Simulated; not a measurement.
**Single-point calculation of PbTe**

PbTe (Pnma, 8 atoms in the cell), computed with DFT PBE, scalar-relativistic, plane waves, PAW, no spin polarisation.

The structure derives from a Materials Project entry. It belongs to a series of runs on one base structure; here: the database's cell and atoms. Figures and captions count atoms from 1; the log counts them from 0 in places.

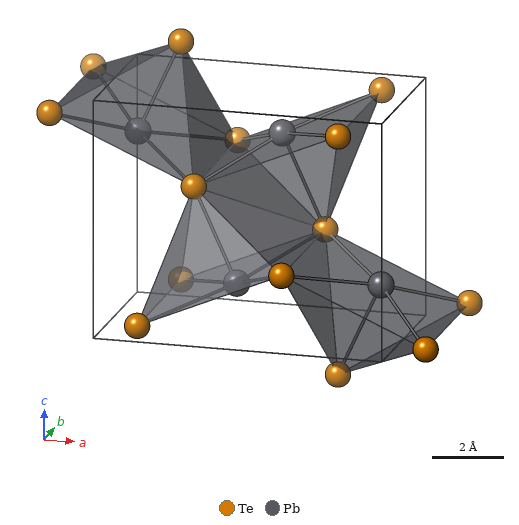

Figure 1. The structure as given in the input (polyhedral view of the cell of the calculation, seen at an oblique angle; polyhedra are completed across the faces of the cell).

## Key numbers

```csv
quantity,value
outcome,converged
space group (tolerance 0.01 Å),Pnma (62)
electrons treated,120
free energy,−75548.2745 eV
Fermi energy,8.442 eV
gap on the k-point mesh,0.76 eV
pressure,0.64 GPa
largest force (length of the vector),0.091 eV/Å
hardware,"2 threads of Arm Neoverse V1, 24 GiB of memory available, shared host"
wall time,48 s (CPU time 95 s)
peak memory,1.1 GiB
```

## Notes

Spin–orbit coupling is left out, which matters for Pb.

## The input
```yaml
crystal:
  lattice:
    - [8.49990272, 0.0, 0.0]
    - [0.0, 4.64850416, 0.0]
    - [0.0, 0.0, 7.06836857]
  atoms:
    - { symbol: Te, position: [0.18988861, 0.75, 0.12008937] }
    - { symbol: Te, position: [0.68988861, 0.75, 0.37991063] }
    - { symbol: Te, position: [0.31011139, 0.25, 0.62008937] }
    - { symbol: Te, position: [0.81011139, 0.25, 0.87991063] }
    - { symbol: Pb, position: [0.04083178, 0.75, 0.72893453] }
    - { symbol: Pb, position: [0.54083178, 0.75, 0.77106547] }
    - { symbol: Pb, position: [0.45916822, 0.25, 0.22893453] }
    - { symbol: Pb, position: [0.95916822, 0.25, 0.27106547] }
basis:
  ecutwfc: 420
kpoints:
  mp_grid: { grid: [4, 8, 6] }
hamiltonian:
  xc: pbe
scf:
  occupations: { method: gaussian, width: 0.01 }
output:
  forces: true
  stress: true
  eigenvalues: true
  populations: true
  write_density: true
  write_potential: true
  elf: true
  volumetric_format: npy
```

Launched with:
```bash
dft run input.yaml --threads 2 --pin off --max-ram 5120MiB --backend cpu --events-out ev --progress --plain --runs-dir out
```

## Log
```
Engine: dft, aarch64-unknown-linux-gnu
Pseudopotentials: kind: paw
Pseudopotential: Te, paw, valence charge 16, recommended cutoff 420 eV (normal), Te.paw
Pseudopotential: Pb, paw, valence charge 14, recommended cutoff 420 eV (normal), Pb.paw
Functional definition: PBE
  parameter kappa = 0.804
  parameter beta = 0.06672455060314922
  exchange = pbe_x(kappa = kappa, mu = beta*pi^2/3)
  correlation = pbe_c(beta = beta)
Crystal: 8 atoms, lattice volume = 279.284 Å³
Basis set: ecut = 420 eV, 5461 PW (Γ), exchange–correlation on 120×64×96 points (8 copies of the dense FFT grid, shifted against one another)
Bands: 72, of which v1, the nominal top of the filled ones, is band 60 counted from 1 (59 counted from 0)
Symmetry: 8 space group operations
Space group: Pnma (ITA 62), of the structure as read, at distance tolerance 6.5e-5 Å
k-points: 60 of 192
Non-local potential: Te, projectors of the file, l = 0: 2, l = 1: 2, l = 2: 2, l = 3: 2
Non-local potential: Pb, projectors of the file, l = 0: 2, l = 1: 2, l = 2: 2, l = 3: 2
PAW form: soft (Blöchl's): semilocal exchange-correlation on the pseudo side does not see the compensation charge
PAW one-centre angular grid: Te, 590 points (default); XC on 64 Gauss nodes
PAW one-centre angular grid: Pb, 590 points (default); XC on 64 Gauss nodes
Initial density: superposition of atomic densities (neutral atoms: chi_scale 0, normalization atom), corrected by the library's trained network
Initial wavefunctions: pseudopotential atomic-orbital guess
Functional: x = pbe(κ = 0.804, μ = 0.2195149727645171), c = pbe(β = 0.06672455060314922)
SCF iter   1: F=—  HF=-75548.279089 eV  |F-HF|=—  |Δ(HF+E_count)|=         —  Δρ=9.54e-4  dr2=1.82e-3  ethr=1.77e-3  ⟨swp⟩=7.1  Hψ=17226  notcnv=0  defer=18
preconditioner: auto → Resta (q_TF=auto, 2.370 Å⁻¹)  ε∞=3.1  [insulator: Δε(μ)=0.752 eV  Ē_g=13.818 eV  σ=0.010 eV  W_gap=1.00  n_scr=68 (ndim 8)  ℏωp=19.9 eV  f_vac=0.006  D(μ)=0.00/eV (n_scr^D=0)  ε∞_Penn≈3.1]
SCF iter   2: F=—  HF=-75548.273746 eV  |F-HF|=—  |Δ(HF+E_count)|=   5.34e-3  Δρ=6.05e-4  dr2=7.64e-4  ethr=1.51e-6  ⟨swp⟩=3.0  Hψ=10095  notcnv=0  defer=360
SCF iter   3: F=—  HF=-75548.274287 eV  |F-HF|=—  |Δ(HF+E_count)|=   5.41e-4  Δρ=2.12e-4  dr2=8.51e-5  ethr=6.36e-7  ⟨swp⟩=2.0  Hψ=6714  notcnv=0  defer=360
SCF iter   4: F=—  HF=-75548.274454 eV  |F-HF|=—  |Δ(HF+E_count)|=   1.67e-4  Δρ=7.41e-5  dr2=1.31e-5  ethr=7.09e-8  ⟨swp⟩=2.0  Hψ=5160  notcnv=0  defer=360
SCF iter   5: F=—  HF=-75548.274457 eV  |F-HF|=—  |Δ(HF+E_count)|=   3.28e-6  Δρ=3.76e-5  dr2=3.00e-6  ethr=1.10e-8  ⟨swp⟩=3.0  Hψ=6360  notcnv=0  defer=360
SCF iter   6: F=—  HF=-75548.274456 eV  |F-HF|=—  |Δ(HF+E_count)|=   1.34e-6  Δρ=1.10e-5  dr2=2.69e-7  ethr=2.50e-9  ⟨swp⟩=2.0  Hψ=7560  notcnv=0  defer=360
SCF iter   7: F=-75548.274456 eV  HF=-75548.274456 eV  |F-HF|=7.86e-10  |Δ(HF+E_count)|=   8.71e-8  Δρ=9.68e-7  dr2=2.70e-9  ethr=8.33e-11  ⟨swp⟩=15.4  Hψ=34568  notcnv=0
SCF 1 converged in 7 iterations: F = -75548.274456 eV  dr2 = 2.70e-9
  greatest PAW one-centre occupation: 0.998 electrons in one spin orbital (limit 2), on the Te atom at site 3 (counted from 0), in its partial waves of l = 2
```

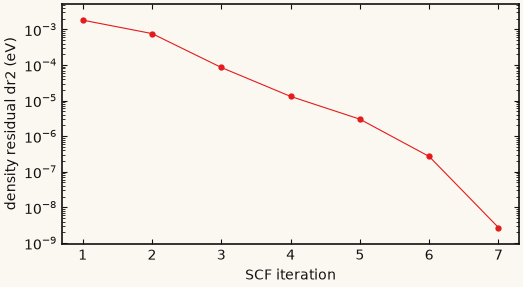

Figure 2. Convergence of the self-consistent field: density residual dr2 against the SCF iteration. The residual falls at every step.

```
SCF converged after 7 iterations
Free energy (F): -75548.274456 eV
Harris-Foulkes:  -75548.274456 eV  (|F-HF|=7.86e-10)
Internal energy: -75548.274456 eV  (E = F + TS)
E sigma→0 (E₀):  -75548.274456 eV
Fermi energy:    8.441695 eV
--- Per-component energies (eV) ---
  E_band       = -1318.406418
  E_kinetic    = 1870.596778
  E_local      = -9781.525872  (includes V_loc(G=0)·N_el)
  E_nonlocal   = 158.991706
  E_hartree    = 5115.040030
  E_xc         = -1379.952739
  E_vxc        = -945.419656  (∫ρ·V_xc dr)
  E_paw        = -60267.194287  (= ΣΔE_a)
  E_vpaw       = -2851.124869  (= ΣTr[D̂ρ^β])
  E_aug_tail   = -0.000528  (compensation charges beyond the density's cutoff)
  E_ewald      = -11264.229544
  E_smearing   = -0.000000  (= −TS)
  E_closure    = 0.000000  (closes the sum)
  Σ components = -75548.274456   (vs F -75548.274456, Δ=0.00e0)
--- Forces (eV/Å), atoms counted from 1 ---
  atom   1  Te     0.07142916     0.00000000     0.04494858
  atom   2  Te     0.07142916    -0.00000000    -0.04494858
  atom   3  Te    -0.07142916    -0.00000000     0.04494858
  atom   4  Te    -0.07142916     0.00000000    -0.04494858
  atom   5  Pb    -0.01330358     0.00000000    -0.09023401
  atom   6  Pb    -0.01330358     0.00000000     0.09023401
  atom   7  Pb     0.01330358    -0.00000000    -0.09023401
  atom   8  Pb     0.01330358     0.00000000     0.09023401
  max |Σ_I F_I| component: 2.78e-17 eV/Å
--- Stress (GPa, compression-positive) ---
        0.514630       0.000000       0.000000
        0.000000       0.638037       0.000000
        0.000000       0.000000       0.757508
  P = ⅓ Tr σ = 0.6367 GPa (6.367 kbar)
--- Band table (eV; the first three rows and the last of 60) ---
  k-point 0: bands = ["-27.8888", "-27.8888", "-27.8887", "-27.8887", "-27.8845", "-27.8839", "-27.8837", "-27.8831", "-27.8785", "-27.8783", "-27.8779", "-27.8779", "-27.8662", "-27.8662", "-27.8655", "-27.8655", "-27.8637", "-27.8637", "-27.8635", "-27.8634", "-8.5816", "-8.5572", "-8.5565", "-8.5523", "-8.5485", "-8.5447", "-8.5400", "-8.5388", "-8.5335", "-8.5335", "-8.5274", "-8.5267", "-8.5198", "-8.5197", "-8.5168", "-8.5145", "-8.5032", "-8.4925", "-8.4922", "-8.4909", "-3.6139", "-2.3342", "-2.3214", "-1.9789", "-0.1533", "0.4790", "0.6296", "2.0554", "4.3070", "5.1265", "5.4891", "6.3085", "6.9672", "6.9856", "7.0434", "7.2008", "7.3007", "7.3923", "7.7959", "7.9265", "9.4027", "9.4071", "9.5427", "10.3107", "10.4460", "11.6007", "11.6424", "11.6499", "11.9608", "12.2527", "12.7391", "12.7595"]
  k-point 1: bands = ["-27.8888", "-27.8888", "-27.8887", "-27.8887", "-27.8845", "-27.8840", "-27.8837", "-27.8832", "-27.8785", "-27.8782", "-27.8780", "-27.8779", "-27.8662", "-27.8662", "-27.8656", "-27.8655", "-27.8637", "-27.8636", "-27.8635", "-27.8635", "-8.5791", "-8.5598", "-8.5523", "-8.5505", "-8.5488", "-8.5442", "-8.5418", "-8.5360", "-8.5351", "-8.5338", "-8.5270", "-8.5270", "-8.5203", "-8.5195", "-8.5163", "-8.5152", "-8.5028", "-8.4942", "-8.4931", "-8.4929", "-3.5543", "-2.4769", "-2.2946", "-1.9383", "-0.2764", "0.4639", "0.7405", "2.0492", "4.4734", "5.3268", "5.5570", "6.3837", "6.7379", "6.7797", "7.0593", "7.2361", "7.4055", "7.4564", "7.8027", "7.8769", "9.2228", "9.3517", "9.3629", "10.2139", "10.2674", "11.2261", "11.6623", "11.8534", "12.0079", "12.2510", "12.7835", "12.8107"]
  k-point 2: bands = ["-27.8888", "-27.8888", "-27.8887", "-27.8887", "-27.8844", "-27.8841", "-27.8836", "-27.8833", "-27.8784", "-27.8782", "-27.8781", "-27.8780", "-27.8661", "-27.8660", "-27.8657", "-27.8656", "-27.8636", "-27.8636", "-27.8635", "-27.8635", "-8.5727", "-8.5617", "-8.5480", "-8.5477", "-8.5475", "-8.5472", "-8.5413", "-8.5362", "-8.5352", "-8.5336", "-8.5264", "-8.5262", "-8.5219", "-8.5214", "-8.5146", "-8.5145", "-8.5016", "-8.4988", "-8.4976", "-8.4953", "-3.3809", "-2.7865", "-2.1868", "-1.9452", "-0.3393", "0.1208", "1.1989", "1.9266", "4.9486", "5.7536", "5.8548", "6.3087", "6.4206", "6.4948", "7.1476", "7.1714", "7.3289", "7.4783", "7.6999", "7.8476", "8.9936", "9.3614", "9.4486", "9.6460", "9.8897", "10.5148", "11.7908", "11.8660", "12.3021", "12.6154", "12.8257", "12.8641"]
  k-point 59: bands = ["-27.8886", "-27.8886", "-27.8886", "-27.8886", "-27.8839", "-27.8839", "-27.8839", "-27.8839", "-27.8781", "-27.8781", "-27.8781", "-27.8781", "-27.8660", "-27.8660", "-27.8660", "-27.8660", "-27.8633", "-27.8633", "-27.8633", "-27.8633", "-8.5712", "-8.5712", "-8.5712", "-8.5712", "-8.5407", "-8.5407", "-8.5407", "-8.5407", "-8.5211", "-8.5211", "-8.5211", "-8.5211", "-8.5144", "-8.5144", "-8.5144", "-8.5144", "-8.5017", "-8.5017", "-8.5017", "-8.5017", "-2.1549", "-2.1549", "-2.1549", "-2.1549", "0.2082", "0.2082", "0.2082", "0.2082", "5.3777", "5.3777", "5.3777", "5.3777", "5.9684", "5.9684", "5.9684", "5.9684", "6.9261", "6.9261", "6.9261", "6.9261", "10.4203", "10.4203", "10.4203", "10.4203", "11.7120", "11.7120", "11.7120", "11.7120", "11.8541", "11.8541", "11.8541", "11.8541"]
--- Löwdin populations: 8 sites ---
  site symbol       q [e]
     0     Te     16.1719
     1     Te     16.1719
     2     Te     16.1719
     3     Te     16.1719
     4     Pb     13.7692
     5     Pb     13.7692
     6     Pb     13.7692
     7     Pb     13.7692
  spilling = 0.001961 (of n_electrons = 120.000000)
```

## File populations.tsv
```
# site	symbol	l	j	q
# orbitals = lowdin
# n_electrons = 120.000000
# spilling = 0.001961
0	Te	0_5S	-	1.809965
0	Te	1_5P	-	4.363481
0	Te	2_4D	-	9.998476
1	Te	0_5S	-	1.809965
1	Te	1_5P	-	4.363481
1	Te	2_4D	-	9.998476
2	Te	0_5S	-	1.809965
2	Te	1_5P	-	4.363481
2	Te	2_4D	-	9.998476
3	Te	0_5S	-	1.809965
3	Te	1_5P	-	4.363481
3	Te	2_4D	-	9.998476
4	Pb	0_6S	-	1.935079
4	Pb	1_6P	-	1.837628
4	Pb	2_5D	-	9.996530
5	Pb	0_6S	-	1.935079
5	Pb	1_6P	-	1.837628
5	Pb	2_5D	-	9.996530
6	Pb	0_6S	-	1.935079
6	Pb	1_6P	-	1.837628
6	Pb	2_5D	-	9.996530
7	Pb	0_6S	-	1.935079
7	Pb	1_6P	-	1.837628
7	Pb	2_5D	-	9.996530
```

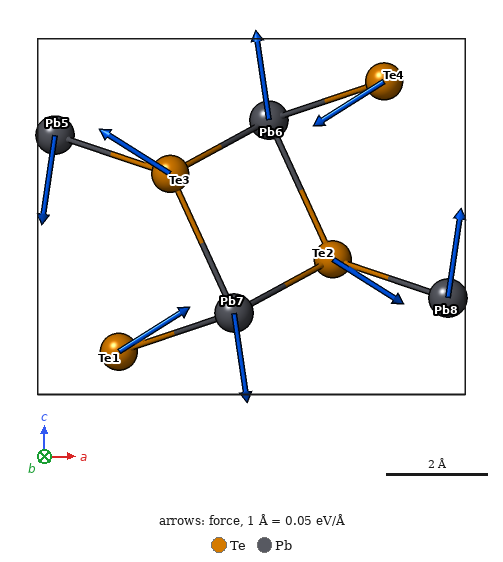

Figure 3. Forces on the atoms as blue arrows (ball-and-stick view of the cell of the calculation, along the b axis; atoms are numbered from 1 in the order of the input). The largest act on all 4 Pb atoms (0.09 eV/Å); all 4 Te atoms (0.08 eV/Å). The geometry is not a stationary point of this energy.

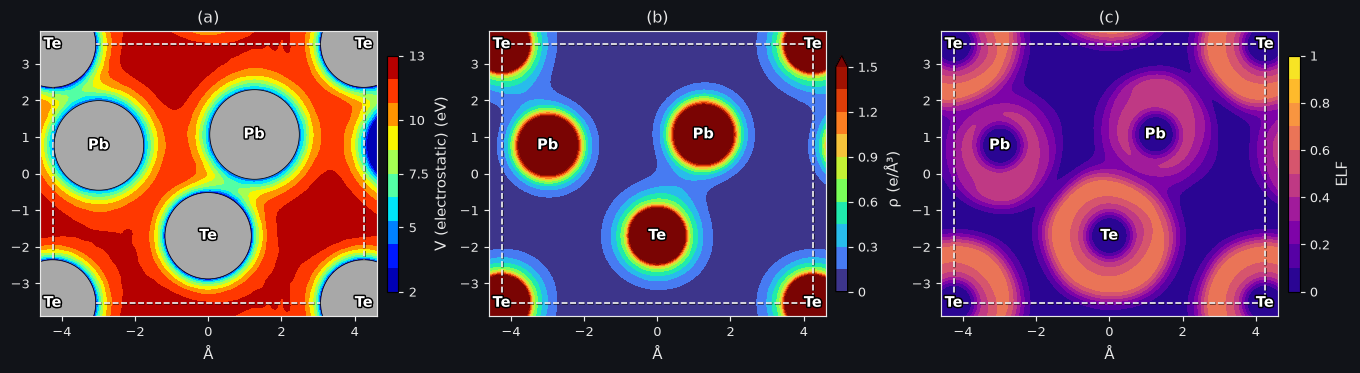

Figure 4. (a) electrostatic potential energy of an electron; (b) valence electron density; (c) ELF on the (010) plane of the conventional cell. Grey discs, where drawn, cover atomic cores. Te–Pb (3.04 Å): the density is about 0.28 e/Å³ at the midpoint; the ELF peaks at about 0.65 in the valence shell of Te, 1.3 Å from its nucleus, and drops to about 0.30 between the two atoms. Away from the nuclei the density in this plane falls to 0.02 e/Å³ at its lowest. Outside the cores the potential energy rises away from the atoms and is highest about 2.5 Å from the nearest atoms; outside the discs it spans about 10 eV, and its zero is arbitrary. In a PAW calculation such maps are meaningful between the atoms, not at the nuclei.

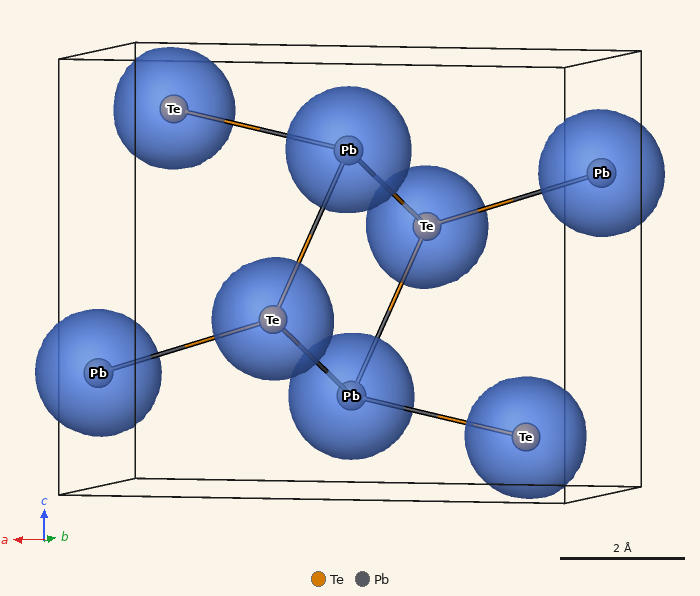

Figure 5. Isosurface of the valence pseudo-density at 0.6 e/Å³ (blue), seen at an oblique angle. Sticks mark near contacts. The outline is the cell set on symmetry axes. At this value the density breaks into separate islands; it holds about 70 % of the electrons treated as valence (semicore included). It is pinched off along the Te–Pb (3.04 Å), Te–Pb (3.22 Å) and Te–Pb (3.35 Å) contacts. On the grid the lowest density along these lines, outside the cores, is 0.28 e/Å³ (Te–Pb, 3.04 Å), 0.2 e/Å³ (Te–Pb, 3.22 Å) and 0.16 e/Å³ (Te–Pb, 3.35 Å).

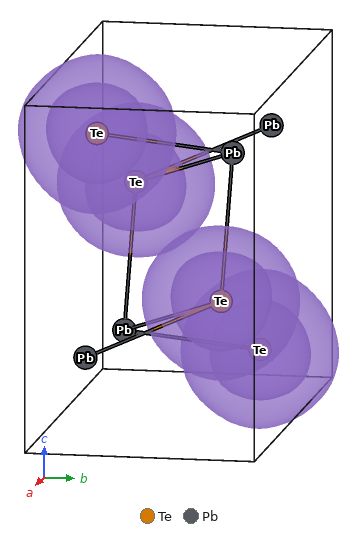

Figure 6. Isosurface of the ELF at 0.55 (purple), seen slightly off an axis. Core shells and regions of very low density are left out. Sticks mark near contacts. The outline is the cell set on symmetry axes. Values along the shortest contacts: Te–Pb (3.04 Å): the ELF peaks at about 0.65 in the valence shell of Te, 1.3 Å from its nucleus, and drops to about 0.30 between the two atoms. Te–Pb (3.22 Å): the ELF peaks at about 0.65 in the valence shell of Te, 1.3 Å from its nucleus, and drops to about 0.25 between the two atoms.
